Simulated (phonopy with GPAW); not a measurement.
# Atomic motion in the optical modes of CuI

CuI in the tetragonal space group P4/nmm. The arrows show how the atoms move in three of the vibrations at the zone centre; half a period later all arrows turn round. Modes computed with LDA in GPAW and phonopy by finite displacements in a 1 × 1 × 1 supercell.

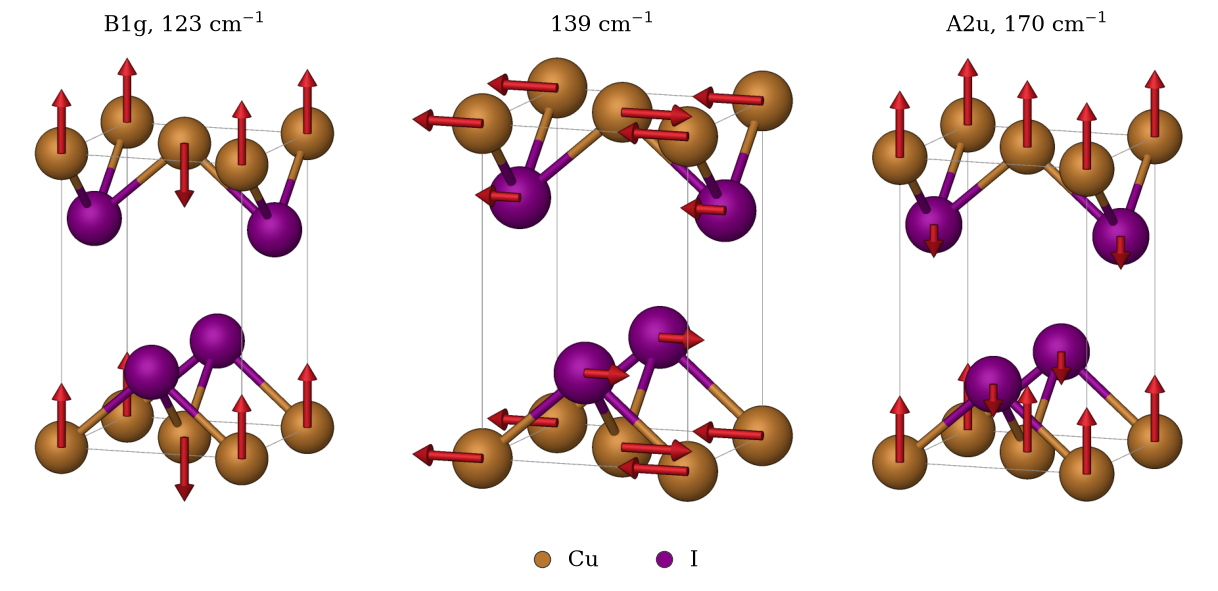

- The B1g mode at 123 cm⁻¹: the I atoms stay at rest and the Cu atoms move.
- The mode at 139 cm⁻¹ is twofold, so the motion can also point elsewhere; in it Cu has 55 % of the kinetic energy.
- The A2u mode at 170 cm⁻¹: Cu has 67 % of the kinetic energy.

CuI normally takes another structure (F4̄3m).

Cost of the run (GPAW, forces on displaced supercells, LDA, CuI, 4 atoms, k-mesh 6×6×4, supercell 1×1×1): 1.8 min of wall time on 4 MPI ranks of Arm Neoverse V1, shared host.
